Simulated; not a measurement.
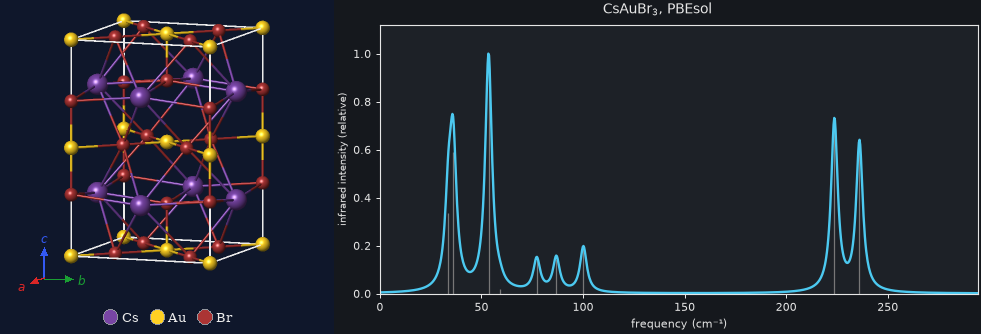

The figure shows the infrared spectrum of the zone-centre phonons for CsAuBr₃, space group I4/mmm (No. 139). Lines are broadened by Lorentzians of 4 cm⁻¹ full width; the spectrum is scaled to its strongest line. These are zero-field (TO) frequencies; inactive modes don't show. The conventional cell is drawn beside the plot.

Structure:
```
CELL_PARAMETERS angstrom
-3.82772 3.82772 5.63411
3.82772 -3.82772 5.63411
3.82772 3.82772 -5.63411
ATOMIC_POSITIONS crystal
Cs 0.25000 0.75000 0.50000
Cs 0.75000 0.25000 0.50000
Au 0.00000 0.00000 0.00000
Au 0.50000 0.50000 0.00000
Br 0.28386 0.28386 0.00000
Br 0.22957 0.77043 0.00000
Br 0.71614 0.71614 0.00000
Br 0.22957 0.22957 0.45913
Br 0.77043 0.22957 0.00000
Br 0.77043 0.77043 0.54087
```

Method: perturbation theory at the zone centre of a relaxed insulator, optical modes (intensities summed over a level), dielectric tensors and Born charges, a negative frequency is imaginary, spin-unpolarised plane waves. Level: PBEsol, no spin-orbit coupling.

- periodic directions: 3
- potentials: PAW
- wave cutoff: 420 eV
- k mesh: 4×4×4

**Which are the strongest infrared lines?**

The strongest infrared line is at 53.5 cm⁻¹, followed by 223.7 (73 % of it), 236.1 (63 % of it) and 36.0 (59 % of it).

Note: field response not settled on the k mesh.

Timing: the PBEsol phonon run behind this took 8.3 min on 4 threads of Intel Xeon Platinum 8488C (Sapphire Rapids), with a peak memory of 6.3 GiB. Command: `dft run input.yaml --threads 4 --pin off --max-ram 7372MiB --backend cpu --events-out ev --progress --plain --runs-dir out`. The host was shared, so the time is rough. The program was a development build.
